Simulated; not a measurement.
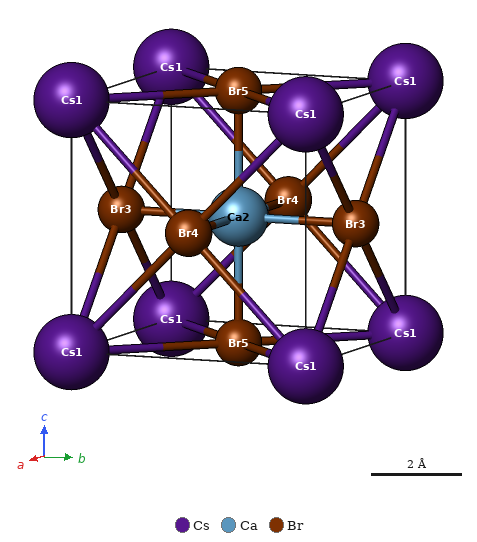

The structure (ball-and-stick view of the cell of the calculation, seen slightly off an axis; atoms are numbered from 1 in the order of the input). An atom can appear more than once, as a periodic image.

## Band-structure calculation, with input and output: CsCaBr₃ (part 1 of 2)

CsCaBr₃ (5 atoms in the cell), computed with DFT, HSE06, plane waves, PAW, no spin polarisation (unnamed code).

The structure derives from a Materials Project entry. The geometry comes from this level: r2SCAN. Figures and captions count atoms from 1; the log counts them from 0 in places.

The program's output:
```
Warning: output.stress: scf.convergence.dr2_threshold = 1e-7 eV (the SCF's general default) is looser than the 5e-10 eV advised for a printed stress (1e-10 eV for each atom of the cell: 5). What an SCF threshold leaves in a stress goes as its square root, and in the free energy as the threshold itself, and one threshold admits the most on a small cell: of the crystals measured, under no hybrid functional and no lock of the moments, on runs that ended without the residual-converged pass, on stresses that held no estimate of that error, the worst erred by over 100 MPa in a component at 1e-7 eV an atom and by under 5 at 1e-10. Set scf.convergence.dr2_threshold to 5e-10 eV or tighter. The threshold is an SCF's pass mark: one that does not reach it within its budget of iterations ends unconverged, or closes short of it on a stop that the run arms, and scf.convergence.dr2_threshold's page says what that costs each kind of run
Warning: output.stress: scf.exx.energy_threshold = 1e-6 eV is looser than the 5e-8 eV advised for a stress under a hybrid functional (1e-8 eV for each atom of the cell: 5). Every SCF of the exchange loop can meet its threshold on dr2 while the loop round them stops early: no threshold on dr2 bounds what that leaves in the stress. Set scf.exx.energy_threshold to 5e-8 eV or tighter. The threshold is the loop's pass mark: a loop that does not reach it within its budget of cycles ends unconverged, and scf.exx.energy_threshold's page has the law
scf.n_extra_bands = 5 over 20 filled bands (N_el = 40.0): the run solves 25 bands
Engine: dft, aarch64-unknown-linux-gnu
Pseudopotentials: kind: paw
Pseudopotential: Cs, paw, valence charge 9, recommended cutoff 420 eV (normal), Cs.paw
Pseudopotential: Ca, paw, valence charge 10, recommended cutoff 420 eV (normal), Ca.paw
Pseudopotential: Br, paw, valence charge 7, recommended cutoff 420 eV (normal), Br.paw
Functional definition: HSE06
  parameter a = 0.25
  parameter omega = 0.11/bohr
  exchange = pbe_x - a*pbe_x_sr(omega) + a*exact_x_sr(omega)
  correlation = pbe_c
davidson cushion auto → on  (no smearing: the cushion is to keep the highest requested band from converging to the state above it; pin scf.eigensolver.cushion to override)
Crystal: 5 atoms, lattice volume = 185.840 Å³
Basis set: ecut = 420 eV, 3695 PW (Γ), exchange–correlation on 80×80×80 points (8 copies of the dense FFT grid, shifted against one another)
Bands: 25, of which v1, the nominal top of the filled ones, is band 20 counted from 1 (19 counted from 0)
Symmetry: 48 space group operations
Space group: Pm-3m (ITA 221), of the structure as read, at distance tolerance 5.7e-5 Å
k-points: 10 of 64
Non-local potential: Cs, projectors of the file, l = 0: 3, l = 1: 2, l = 2: 2, l = 3: 2
Non-local potential: Ca, projectors of the file, l = 0: 3, l = 1: 2, l = 2: 2
Non-local potential: Br, projectors of the file, l = 0: 2, l = 1: 2, l = 2: 2
PAW form: soft (Blöchl's): semilocal exchange-correlation on the pseudo side does not see the compensation charge
PAW frozen core: Cs, regenerated for the run's functional, and the local potential with it (the file was generated under x = pbe(κ = 0.804, μ = 0.2195149727645171), c = pbe(β = 0.06672455060314922))
PAW frozen core: Ca, regenerated for the run's functional, and the local potential with it (the file was generated under x = pbe(κ = 0.804, μ = 0.2195149727645171), c = pbe(β = 0.06672455060314922))
PAW frozen core: Br, regenerated for the run's functional, and the local potential with it (the file was generated under x = pbe(κ = 0.804, μ = 0.2195149727645171), c = pbe(β = 0.06672455060314922))
PAW one-centre angular grid: Cs, 194 points (default); XC on 96 Gauss nodes
PAW one-centre angular grid: Ca, 110 points (default); XC on 64 Gauss nodes
PAW one-centre angular grid: Br, 110 points (default); XC on 64 Gauss nodes
Initial density: superposition of atomic densities (neutral atoms: chi_scale 0, normalization atom), corrected by the library's trained network
Initial wavefunctions: pseudopotential atomic-orbital guess
Functional: x = pbe(κ = 0.804, μ = 0.2195149727645171), c = pbe(β = 0.06672455060314922), warm-up for x = pbe(κ = 0.804, μ = 0.2195149727645171) + 0.25 (exact − pbe) at short range (hse, ω = 0.20786987370883472 Å⁻¹), c = pbe(β = 0.06672455060314922); HSE06 as pw.x's `hse` composes it (authors' and Libxc's form: `xc: wpbeh`)
SCF iter   1: F=—  HF=-15847.125645 eV  |F-HF|=—  |Δ(HF+E_count)|=         —  Δρ=1.22e-3  dr2=3.90e-3  ethr=1.77e-3  ⟨swp⟩=13.2  Hψ=1408  notcnv=0
preconditioner: auto → none  [insulator: Δε(μ)=4.458 eV  Ē_g=10.355 eV  n_scr=26 (ndim 8)  ℏωp=14.9 eV  f_vac=0.033]
iter 2 solved again at ethr=1.38e-7 eV; its pass at ethr=9.74e-6 eV (dr2=5.52e-5 eV) is discarded
SCF iter   2: F=-15847.126640 eV  HF=-15847.126600 eV  |F-HF|=4.01e-5  |Δ(HF+E_count)|=   9.55e-4  Δρ=1.98e-4  dr2=5.59e-5  ethr=1.38e-7  ⟨swp⟩=5.7  Hψ=1861  notcnv=0  defer=6
SCF 1 stopped early in 2 iterations: F = -15847.126640 eV  dr2 = 5.59e-5
  greatest PAW one-centre occupation: 0.995 electrons in one spin orbital (limit 2), on the Ca atom at site 1 (counted from 0), in its partial waves of l = 0
Initial density: handed on by an earlier stage of this run
Initial wavefunctions: those handed on with the density
Functional: x = pbe(κ = 0.804, μ = 0.2195149727645171) + 0.25 (exact − pbe) at short range (hse, ω = 0.20786987370883472 Å⁻¹), c = pbe(β = 0.06672455060314922); HSE06 as pw.x's `hse` composes it (authors' and Libxc's form: `xc: wpbeh`)
Exchange kernel: α = 0.2500, screened, ω = 0.2079 Å⁻¹, Wigner–Seitz truncation, v(0) = 1046.6135 eV·Å³, q-mesh 4×4×4, nearest image of the exchange supercell L = 22.83 Å, pair-density grid 25×25×25, without the augmentation charges, whose exchange is taken in its separable form by FFT convolution over the k-point mesh (sized by the pseudopotential files, 40×40×40 at the most), smooth part of the exact exchange by density-matrix convolution
Frozen-core exchange: fock
SCF iter   1: F=—  HF=-15858.974740 eV  |F-HF|=—  |Δ(HF+E_count)|=         —  Δρ=3.25e-3  dr2=2.67e-2  ethr=1.40e-6  ⟨swp⟩=12.3  Hψ=1603  notcnv=0
preconditioner: auto → none  [insulator: Δε(μ)=5.661 eV  Ē_g=12.265 eV  n_scr=26 (ndim 8)  ℏωp=14.9 eV  f_vac=0.033]
SCF iter   2: F=—  HF=-15858.963771 eV  |F-HF|=—  |Δ(HF+E_count)|=   1.10e-2  Δρ=1.35e-3  dr2=2.59e-3  ethr=1.40e-6  ⟨swp⟩=6.5  Hψ=1015  notcnv=0
SCF iter   3: F=—  HF=-15858.971565 eV  |F-HF|=—  |Δ(HF+E_count)|=   7.79e-3  Δρ=6.26e-4  dr2=8.31e-4  ethr=1.40e-6  ⟨swp⟩=5.9  Hψ=954  notcnv=0  defer=4
SCF iter   4: F=—  HF=-15858.971250 eV  |F-HF|=—  |Δ(HF+E_count)|=   3.15e-4  Δρ=1.29e-4  dr2=3.27e-5  ethr=1.40e-6  ⟨swp⟩=4.5  Hψ=698  notcnv=0
SCF iter   5: F=-15858.971384 eV  HF=-15858.971380 eV  |F-HF|=3.74e-6  |Δ(HF+E_count)|=   1.30e-4  Δρ=4.87e-5  dr2=7.99e-6  ethr=5.89e-8  ⟨swp⟩=6.5  Hψ=901  notcnv=0  defer=4
SCF 2 stopped early in 5 iterations: F = -15858.971384 eV  dr2 = 7.99e-6
  greatest PAW one-centre occupation: 0.996 electrons in one spin orbital (limit 2), on the Ca atom at site 1 (counted from 0), in its partial waves of l = 0
hybrid outer 1: dexx = +1.056e-2 eV, tail = 4.41e-5 eV
Exchange kernel: α = 0.2500, screened, ω = 0.2079 Å⁻¹, Wigner–Seitz truncation, v(0) = 1046.6135 eV·Å³, q-mesh 4×4×4, nearest image of the exchange supercell L = 22.83 Å, pair-density grid 25×25×25, without the augmentation charges, whose exchange is taken in its separable form by FFT convolution over the k-point mesh (sized by the pseudopotential files, 40×40×40 at the most), smooth part of the exact exchange by density-matrix convolution
Frozen-core exchange: fock
SCF iter   1: F=—  HF=-15858.972174 eV  |F-HF|=—  |Δ(HF+E_count)|=         —  Δρ=2.58e-5  dr2=6.56e-7  ethr=5.51e-7  ⟨swp⟩=5.9  Hψ=720  notcnv=0
preconditioner: auto → none  [insulator: Δε(μ)=5.637 eV  Ē_g=12.131 eV  n_scr=26 (ndim 8)  ℏωp=14.9 eV  f_vac=0.037]
SCF iter   2: F=—  HF=-15858.972174 eV  |F-HF|=—  |Δ(HF+E_count)|=   3.78e-7  Δρ=1.19e-5  dr2=1.37e-7  ethr=1.25e-9  ⟨swp⟩=6.3  Hψ=980  notcnv=0  defer=1
SCF iter   3: F=-15858.972175 eV  HF=-15858.972175 eV  |F-HF|=6.10e-9  |Δ(HF+E_count)|=   2.06e-7  Δρ=3.23e-6  dr2=1.12e-8  ethr=2.73e-10  ⟨swp⟩=5.0  Hψ=671  notcnv=0  defer=31
SCF 3 converged in 3 iterations: F = -15858.972175 eV  dr2 = 1.12e-8
  Residual-converged pass: ⟨swp⟩=3.8  Hψ=706  notcnv=0  max |occ|·‖R‖ = 2.3e-6 eV (tolerance 2.4e-6 eV)  dr2=1.13e-8  dr2_onsite=7.28e-10  max |Δocc| = 0.0e0
```

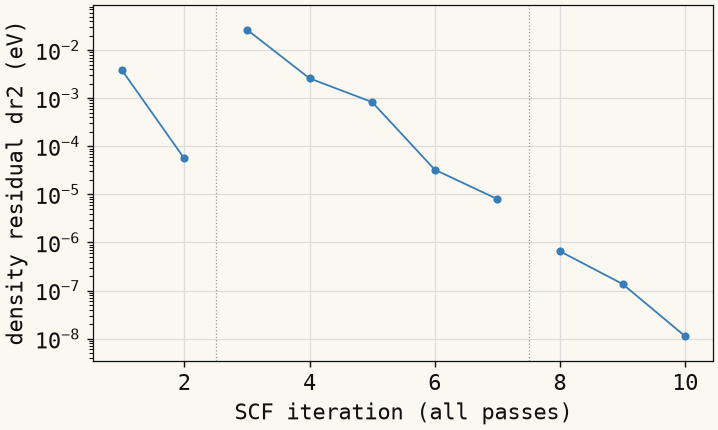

Convergence of the self-consistent field: density residual dr2 against the SCF iteration. The run starts with a semilocal functional; after that each stretch between dotted lines is one SCF of the hybrid functional between two exact rebuilds of the exchange operator by the outer loop. Early passes are stopped at a loose threshold. The passes take 2, 5 and 3 iterations.

```
hybrid outer 2: dexx = +5.641e-7 eV, tail = 3.41e-8 eV, Δε = 2.77e-3 eV (about 8.31e-5 eV left of the loop's levels)
the search or the solves at the SCF's close seem to have found levels that the self-consistency loop had missed (the run counts 3). By its estimate they hold under 1e-12 electrons; where the run keeps them, the occupations were computed again with them
NSCF: frozen V_eff on 4 k-points
hybrid SCF converged: 2 outer / 8 inner (+2 warm-up), last move |dexx| = 5.64e-7 eV, tail = 3.41e-8 eV
Stability not checked: this state was not tested for a lower state beside it, because the functional holds exact exchange (a hybrid, or Hartree-Fock), whose exchange loop this test does not read (fock_operator; see scf.lower_state_search)
Free energy (F): -15858.972175 eV
Frozen-core exchange: fock
Harris-Foulkes:  -15858.972175 eV  (|F-HF|=6.10e-9)
Internal energy: -15858.972175 eV  (E = F + TS)
E sigma→0 (E₀):  -15858.972175 eV
Fermi energy:    1.424095 eV
--- Per-component energies (eV) ---
  E_band       = -341.684595
  E_kinetic    = 821.539022
  E_local      = -1918.437264  (includes V_loc(G=0)·N_el)
  E_nonlocal   = 303.143883
  E_hartree    = 620.696100
  E_xc         = -876.269496
  E_vxc        = -489.103609  (∫ρ·V_xc dr)
  E_exx        = -84.799187  (= α·E_x^exact, valence–valence)
  E_paw        = -12822.467576  (= ΣΔE_a)
  E_vpaw       = -130.622181  (= ΣTr[D̂ρ^β])
  E_aug_tail   = -0.000008  (compensation charges beyond the density's cutoff)
  E_ewald      = -1900.977967
  E_core_change = -1.399679  (= ΣΔE_core)
  E_smearing   = -0.000000  (= −TS)
  E_closure    = -0.000003  (closes the sum)
  Σ components = -15858.972175   (vs F -15858.972175, Δ=0.00e0)
--- Forces (eV/Å), atoms counted from 1 ---
  atom   1  Cs    -0.00000000    -0.00000000    -0.00000000
  atom   2  Ca     0.00000000     0.00000000     0.00000000
  atom   3  Br    -0.00000000    -0.00000000    -0.00000000
  atom   4  Br     0.00000000    -0.00000000     0.00000000
  atom   5  Br    -0.00000000     0.00000000    -0.00000000
  max |Σ_I F_I| component: 1.64e-29 eV/Å
--- Stress (GPa, compression-positive) ---
        0.387602       0.000000       0.000000
        0.000000       0.387602       0.000000
        0.000000       0.000000       0.387602
  P = ⅓ Tr σ = 0.3876 GPa (3.876 kbar)
--- Band table (eV; the first three rows and the last of 10) ---
  k-point 0: bands = ["-40.4646", "-20.0294", "-20.0294", "-20.0294", "-19.5438", "-12.6748", "-12.3082", "-12.3082", "-5.3833", "-5.3833", "-5.3833", "-0.4460", "-0.4460", "-0.4460", "0.8125", "0.8125", "0.8125", "1.1670", "1.1670", "1.1670", "7.0614", "7.5257", "7.5257", "7.5257", "8.2477"]
  k-point 1: bands = ["-40.4646", "-20.0392", "-20.0291", "-20.0291", "-19.5425", "-12.6212", "-12.3113", "-12.3065", "-5.3729", "-5.3729", "-5.3674", "-0.5362", "-0.3820", "-0.3820", "0.6722", "0.6894", "0.6894", "0.7302", "1.0636", "1.0636", "7.6411", "7.7687", "8.0993", "8.0993", "8.6577"]
  k-point 2: bands = ["-40.4646", "-20.0489", "-20.0289", "-20.0289", "-19.5413", "-12.5677", "-12.3134", "-12.3048", "-5.3624", "-5.3624", "-5.3514", "-0.6050", "-0.2986", "-0.2986", "0.2287", "0.5332", "0.5332", "0.6518", "0.9833", "0.9833", "7.7811", "8.6138", "8.8866", "8.8866", "8.9111"]
  k-point 9: bands = ["-40.4646", "-20.0476", "-20.0476", "-20.0476", "-19.5383", "-12.3089", "-12.3089", "-12.3089", "-5.4440", "-5.4440", "-5.4440", "-1.6335", "-0.1806", "-0.1806", "-0.1806", "0.0034", "0.0034", "1.4241", "1.4241", "1.4241", "8.5878", "8.5878", "8.5878", "8.8557", "9.7406"]
```

Cost: the HSE06 single point behind this (5 atoms in its input) took 52 s on 4 threads of Arm Neoverse V2, with a peak memory of 3 GiB. Command: `dft run input.yaml --threads 4 --pin off --max-ram 5529MiB --backend cpu --events-out ev --progress --plain --runs-dir out`. The host was shared, so the time is rough. The unnamed code was a development build.
